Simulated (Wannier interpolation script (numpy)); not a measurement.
# The intrinsic spin Hall effect of LiPd

LiPd (space group Pm3̄m, No. 221); a = 2.977 Å. The run is an LDA calculation with spin–orbit coupling in the unnamed code; Wannier functions (5 × 5 × 5 k-points) carry it to the 105 × 105 × 105 points of the sum, with Fermi occupations at 300 K. In σ^z_xy the upper letter is the direction of the spin, the lower ones those of current and field. The unit, (ħ/e) S/cm, gives half the numbers of ħ/2e. In this cubic crystal one number holds for every such set of perpendicular axes, up to the sign.

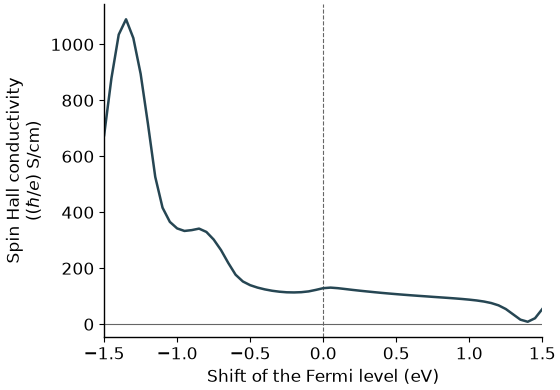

At the Fermi level the spin Hall conductivity is 129 (ħ/e) S/cm. Within 0.1 eV to either side it stays between 117 and 131 (ħ/e) S/cm. It keeps its sign over the range shown. The curve lies farthest from zero at −1.35 eV, with 1090 (ħ/e) S/cm. Other potentials or Wannier functions can move such values by a tenth or more. Small kinks in the curve can come from the finite mesh. The bands are held fixed while the Fermi level moves. What impurities add to the effect isn't part of this sum. Whether LiPd has this structure at room temperature isn't tested here.

Measured cost: 42 s on 4 threads of Intel Xeon 6975P-C (Granite Rapids), shared host (Wannier interpolation script, sums over meshes up to 105×105×105, LDA, spin-orbit, LiPd, 2 atoms, k-mesh 5×5×5, cutoff 420 eV). The earlier runs whose files it reads are not counted.
